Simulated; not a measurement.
Single-point calculation of SnSe2

- system: SnSe2 (P-3m1, 6 atoms in the cell)
- method: DFT, PBE, dispersion d3bj, plane waves, PAW, no spin polarisation

The structure derives from an entry of the Crystallography Open Database. Figures and captions count atoms from 1; the log counts them from 0 in places.

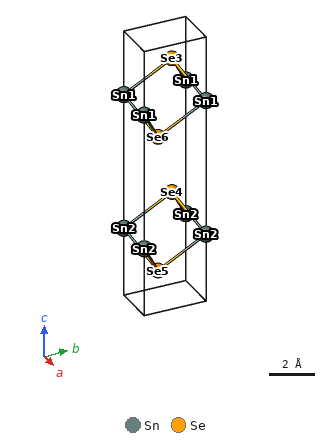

*The structure (ball-and-stick view of the cell of the calculation, set on other vectors, seen slightly off an axis; atoms are numbered from 1 in the order of the input). An atom can appear more than once, as a periodic image.*

Near neighbours in the periodic cell (some may lie outside the picture): Sn has 6 Se at 2.68 Å; Se has 3 Sn at 2.68 Å.

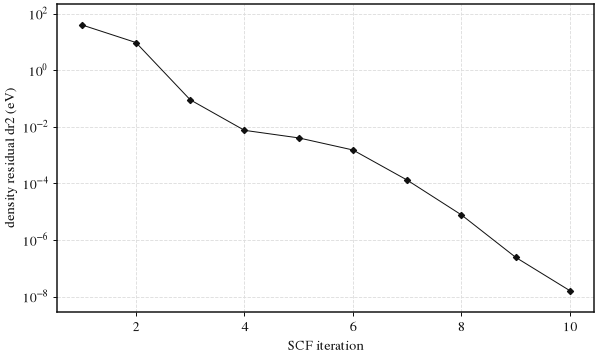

*Convergence of the self-consistent field: density residual dr2 against the SCF iteration.*

The residual falls at every step.

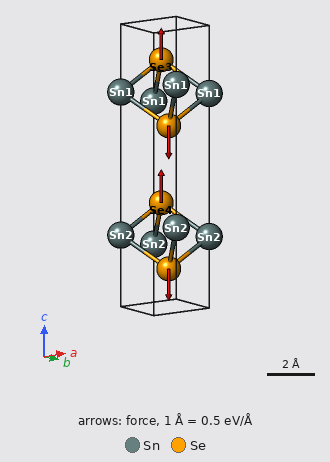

*Forces on the atoms as red arrows (ball-and-stick view of the cell of the calculation, set on other vectors, seen at an oblique angle; atoms are numbered from 1 in the order of the input); the smallest are left out.*

The largest act on Se4, Se6 (0.73 eV/Å); Se3, Se5 (0.69 eV/Å). The geometry is not a stationary point of this energy.

These pictures come from the run below.

**Input**
```yaml
crystal:
  lattice:
    - [-3.8109987816, 0.0, 0.0]
    - [-1.9054993908, -3.3004217586, 0.0]
    - [0.0, 0.0, 12.124]
  atoms:
    - { symbol: Sn, position: [0.0, 0.0, 0.7592791158] }
    - { symbol: Sn, position: [0.0, 0.0, 0.2530930386] }
    - { symbol: Se, position: [0.3333333333, 0.3333333333, 0.8858256351] }
    - { symbol: Se, position: [0.3333333333, 0.3333333333, 0.3796395579] }
    - { symbol: Se, position: [0.6666666667, 0.6666666667, 0.1265465193] }
    - { symbol: Se, position: [0.6666666667, 0.6666666667, 0.6327325965] }
basis:
  ecutwfc: 420
kpoints:
  mp_grid: { grid: [8, 8, 3] }
hamiltonian:
  xc: pbe
  dispersion: d3bj
scf:
  occupations: { method: gaussian, width: 0.05 }
  initial_density: { chi_scale: 0.3 }
output:
  forces: true
  eigenvalues: true
  stress: true
```

Launched with:
```bash
dft run input.yaml --threads 2 --pin off --max-ram 5120MiB --backend cpu --events-out ev --progress --plain --runs-dir out
```

**Output**
```
Engine: dft, x86_64-unknown-linux-gnu
Pseudopotentials: kind: paw
Pseudopotential: Sn, paw, valence charge 14, recommended cutoff 420 eV (normal), Sn.paw
Pseudopotential: Se, paw, valence charge 16, recommended cutoff 420 eV (normal), Se.paw
Functional definition: PBE
  parameter kappa = 0.804
  parameter beta = 0.06672455060314922
  exchange = pbe_x(kappa = kappa, mu = beta*pi^2/3)
  correlation = pbe_c(beta = beta)
Crystal: 6 atoms, lattice volume = 152.494 Å³
Basis set: ecut = 420 eV, 2957 PW (Γ), exchange–correlation on 54×54×180 points (8 copies of the dense FFT grid, shifted against one another)
Bands: 56, of which v1, the nominal top of the filled ones, is band 46 counted from 1 (45 counted from 0)
Symmetry: 12 space group operations
Space group: P-3m1 (ITA 164), of the structure as read, at distance tolerance 5.3e-5 Å
k-points: 25 of 192
Non-local potential: Sn, projectors of the file, l = 0: 2, l = 1: 2, l = 2: 2, l = 3: 2
Non-local potential: Se, projectors of the file, l = 0: 2, l = 1: 2, l = 2: 3, l = 3: 1
PAW form: soft (Blöchl's): semilocal exchange-correlation on the pseudo side does not see the compensation charge
PAW one-centre angular grid: Sn, 590 points (default); XC on 64 Gauss nodes
PAW one-centre angular grid: Se, 590 points (default); XC on 64 Gauss nodes
Initial density: superposition of atomic densities (chi_scale 0.3, normalization cell, long waves kept (reshape's long-wave potential 0.25 eV rms))
Initial wavefunctions: pseudopotential atomic-orbital guess
Functional: x = pbe(κ = 0.804, μ = 0.2195149727645171), c = pbe(β = 0.06672455060314922)
SCF iter   1: F=—  HF=-33940.242897 eV  |F-HF|=—  |Δ(HF+E_count)|=         —  Δρ=9.08e-2  dr2=4.00e1  ethr=3.10e-3  ⟨swp⟩=7.0  Hψ=5808  notcnv=0  defer=10
preconditioner: auto → LDOS  [metal: Δε(μ)=0.016 eV  Ē_g=9.698 eV  σ=0.050 eV  W_gap=0.18  n_scr=50 (ndim 8)  ℏωp=17.0 eV  f_vac=0.035  D(μ)=2.56/eV (n_scr^D=6)  β→1.0]
SCF iter   2: F=—  HF=-33931.211618 eV  |F-HF|=—  |Δ(HF+E_count)|=    9.03e0  Δρ=5.53e-2  dr2=9.49e0  ethr=3.10e-3  ⟨swp⟩=4.3  Hψ=3442  notcnv=0  defer=92
preconditioner: auto → Resta (q_TF=auto, 2.508 Å⁻¹)  ε∞=2.9  [insulator: Δε(μ)=1.057 eV  Ē_g=15.781 eV  σ=0.050 eV  W_gap=1.00  n_scr=50 (ndim 8)  ℏωp=21.7 eV  f_vac=0.052  D(μ)=0.00/eV (n_scr^D=0)  ε∞_Penn≈2.9  β→0.5]
SCF iter   3: F=—  HF=-33928.742126 eV  |F-HF|=—  |Δ(HF+E_count)|=    2.47e0  Δρ=9.79e-3  dr2=9.00e-2  ethr=3.10e-3  ⟨swp⟩=4.3  Hψ=3296  notcnv=0  defer=84
automatic band count: iteration 3 solves 55 bands in place of 56: the levels show a gap, and the empty bands left out lie too high to hold charge; the band table lists the bands solved (type scf.n_extra_bands for more)
SCF iter   4: F=—  HF=-33928.736743 eV  |F-HF|=—  |Δ(HF+E_count)|=   5.38e-3  Δρ=1.92e-3  dr2=7.48e-3  ethr=9.78e-5  ⟨swp⟩=2.3  Hψ=2027  notcnv=0  defer=59
automatic band count: iteration 4 solves 54 bands in place of 55: the levels show a gap, and the empty bands left out lie too high to hold charge; the band table lists the bands solved (type scf.n_extra_bands for more)
SCF iter   5: F=—  HF=-33928.738091 eV  |F-HF|=—  |Δ(HF+E_count)|=   1.35e-3  Δρ=7.08e-4  dr2=4.04e-3  ethr=8.13e-6  ⟨swp⟩=2.9  Hψ=2558  notcnv=0  defer=59
SCF iter   6: F=—  HF=-33928.737980 eV  |F-HF|=—  |Δ(HF+E_count)|=   1.10e-4  Δρ=4.29e-4  dr2=1.51e-3  ethr=4.39e-6  ⟨swp⟩=2.0  Hψ=1484  notcnv=0  defer=59
SCF iter   7: F=—  HF=-33928.737963 eV  |F-HF|=—  |Δ(HF+E_count)|=   1.71e-5  Δρ=1.71e-4  dr2=1.30e-4  ethr=1.64e-6  ⟨swp⟩=2.0  Hψ=1402  notcnv=0  defer=59
SCF iter   8: F=—  HF=-33928.738000 eV  |F-HF|=—  |Δ(HF+E_count)|=   3.65e-5  Δρ=5.07e-5  dr2=7.66e-6  ethr=1.41e-7  ⟨swp⟩=2.0  Hψ=1559  notcnv=0  defer=59
SCF iter   9: F=—  HF=-33928.738002 eV  |F-HF|=—  |Δ(HF+E_count)|=   2.79e-6  Δρ=1.03e-5  dr2=2.42e-7  ethr=8.33e-9  ⟨swp⟩=2.0  Hψ=1763  notcnv=0  defer=59
SCF iter  10: F=-33928.738003 eV  HF=-33928.738003 eV  |F-HF|=3.51e-8  |Δ(HF+E_count)|=   5.06e-7  Δρ=2.75e-6  dr2=1.60e-8  ethr=1.09e-10  ⟨swp⟩=10.9  Hψ=6543  notcnv=0
SCF 1 converged in 10 iterations: F = -33928.738003 eV  dr2 = 1.60e-8
  greatest PAW one-centre occupation: 1.000 electrons in one spin orbital (limit 2), on the Se atom at site 4 (counted from 0), in its partial waves of l = 2
SCF converged after 10 iterations
Free energy (F): -33928.738003 eV
Harris-Foulkes:  -33928.738003 eV  (|F-HF|=3.51e-8)
Internal energy: -33928.738003 eV  (E = F + TS)
E sigma→0 (E₀):  -33928.738003 eV
Fermi energy:    8.705680 eV
--- Per-component energies (eV) ---
  E_band       = -1699.581847
  E_kinetic    = 853.304569
  E_local      = -12018.908756  (includes V_loc(G=0)·N_el)
  E_nonlocal   = -2444.951278
  E_hartree    = 6172.637156
  E_xc         = -1181.075641
  E_vxc        = -584.594885  (∫ρ·V_xc dr)
  E_paw        = -15927.593580  (= ΣΔE_a)
  E_vpaw       = 150.298640  (= ΣTr[D̂ρ^β])
  E_aug_tail   = -0.002402  (compensation charges beyond the density's cutoff)
  E_ewald      = -9379.952887
  E_disp       = -2.195185  (pairwise vdW)
  E_smearing   = -0.000000  (= −TS)
  E_closure    = 0.000000  (closes the sum)
  Σ components = -33928.738003   (vs F -33928.738003, Δ=0.00e0)
--- Forces (eV/Å), atoms counted from 1 ---
  atom   1  Sn    -0.00000000     0.00000000    -0.00962719
  atom   2  Sn     0.00000000    -0.00000000     0.00962719
  atom   3  Se     0.00000000    -0.00000000     0.69241996
  atom   4  Se     0.00000000    -0.00000000     0.72603434
  atom   5  Se    -0.00000000     0.00000000    -0.69241996
  atom   6  Se    -0.00000000     0.00000000    -0.72603434
  max |Σ_I F_I| component: 1.11e-16 eV/Å
--- Stress (GPa, compression-positive) ---
        2.671634      -0.000000       0.000000
       -0.000000       2.671634      -0.000000
        0.000000      -0.000000       4.066835
  P = ⅓ Tr σ = 3.1367 GPa (31.367 kbar)
--- Band table (eV; the first three rows and the last of 25) ---
  k-point 0: bands = ["-38.5170", "-38.5170", "-38.5170", "-38.5170", "-38.5067", "-38.5067", "-38.5067", "-38.5067", "-38.4842", "-38.4842", "-38.4838", "-38.4838", "-38.4727", "-38.4727", "-38.4725", "-38.4725", "-38.4714", "-38.4713", "-38.4595", "-38.4594", "-12.9697", "-12.9697", "-12.9697", "-12.9697", "-12.9313", "-12.9311", "-12.9169", "-12.9169", "-12.9169", "-12.9169", "-5.7129", "-5.5067", "-4.3094", "-3.9114", "2.1529", "3.1723", "6.1750", "7.4983", "7.4983", "7.6091", "7.6091", "7.8857", "7.8857", "8.0690", "8.0690", "8.3451", "9.3663", "10.8063", "11.2220", "11.2612", "12.6418", "12.6418", "12.9544", "12.9544"]
  k-point 1: bands = ["-38.5170", "-38.5170", "-38.5170", "-38.5170", "-38.5067", "-38.5067", "-38.5067", "-38.5067", "-38.4842", "-38.4842", "-38.4838", "-38.4838", "-38.4727", "-38.4727", "-38.4725", "-38.4725", "-38.4714", "-38.4713", "-38.4595", "-38.4594", "-12.9697", "-12.9697", "-12.9697", "-12.9697", "-12.9312", "-12.9312", "-12.9169", "-12.9169", "-12.9169", "-12.9169", "-5.6710", "-5.5656", "-4.2056", "-4.0034", "2.3624", "2.8642", "6.6480", "7.5175", "7.5175", "7.5733", "7.5733", "7.6293", "7.9397", "7.9397", "8.0307", "8.0307", "9.9281", "10.5484", "11.2561", "11.2687", "12.7147", "12.7147", "12.8743", "12.8743"]
  k-point 2: bands = ["-38.5170", "-38.5169", "-38.5169", "-38.5169", "-38.5067", "-38.5067", "-38.5066", "-38.5066", "-38.4842", "-38.4842", "-38.4839", "-38.4838", "-38.4727", "-38.4727", "-38.4725", "-38.4725", "-38.4713", "-38.4713", "-38.4595", "-38.4594", "-12.9775", "-12.9774", "-12.9643", "-12.9643", "-12.9271", "-12.9269", "-12.9202", "-12.9202", "-12.9159", "-12.9159", "-5.5568", "-5.3533", "-4.1932", "-3.8120", "2.1873", "2.9859", "6.1376", "6.1833", "6.7109", "7.0197", "7.1234", "7.1442", "7.3660", "8.0339", "8.1559", "8.3617", "10.4058", "10.6810", "11.9441", "12.0903", "12.7411", "13.1001", "13.2464", "13.3145"]
  k-point 24: bands = ["-38.5167", "-38.5167", "-38.5165", "-38.5165", "-38.5065", "-38.5064", "-38.5063", "-38.5062", "-38.4844", "-38.4842", "-38.4841", "-38.4839", "-38.4728", "-38.4727", "-38.4727", "-38.4725", "-38.4710", "-38.4710", "-38.4591", "-38.4591", "-13.0043", "-13.0042", "-12.9763", "-12.9763", "-12.9233", "-12.9233", "-12.9071", "-12.9071", "-12.8971", "-12.8970", "-3.7419", "-3.7077", "-3.5045", "-3.4880", "0.8889", "0.9128", "3.9411", "4.2101", "4.2914", "4.5304", "5.0005", "5.2031", "6.8160", "7.2343", "7.4371", "7.8121", "9.9470", "10.4321", "13.2201", "13.6439", "13.8936", "14.5860", "14.7071", "15.1210"]
```

**Results in brief**

| quantity | value |
| --- | --- |
| outcome | converged |
| space group (tolerance 0.01 Å) | P-3m1 (164) |
| electrons treated | 92 |
| free energy | −33928.7380 eV |
| Fermi energy | 8.706 eV |
| gap on the k-point mesh | 0.69 eV |
| pressure | 3.14 GPa |
| largest force (length of the vector) | 0.726 eV/Å |
| hardware | 2 threads of Intel Xeon (Granite Rapids), 32 GiB of memory available, shared host |
| wall time | 3.7 s (CPU time 7.2 s) |
| peak memory | 0.56 GiB |

**Remarks**

Settings chosen away from the usual ones: scf.initial_density.chi_scale set to 0.3.
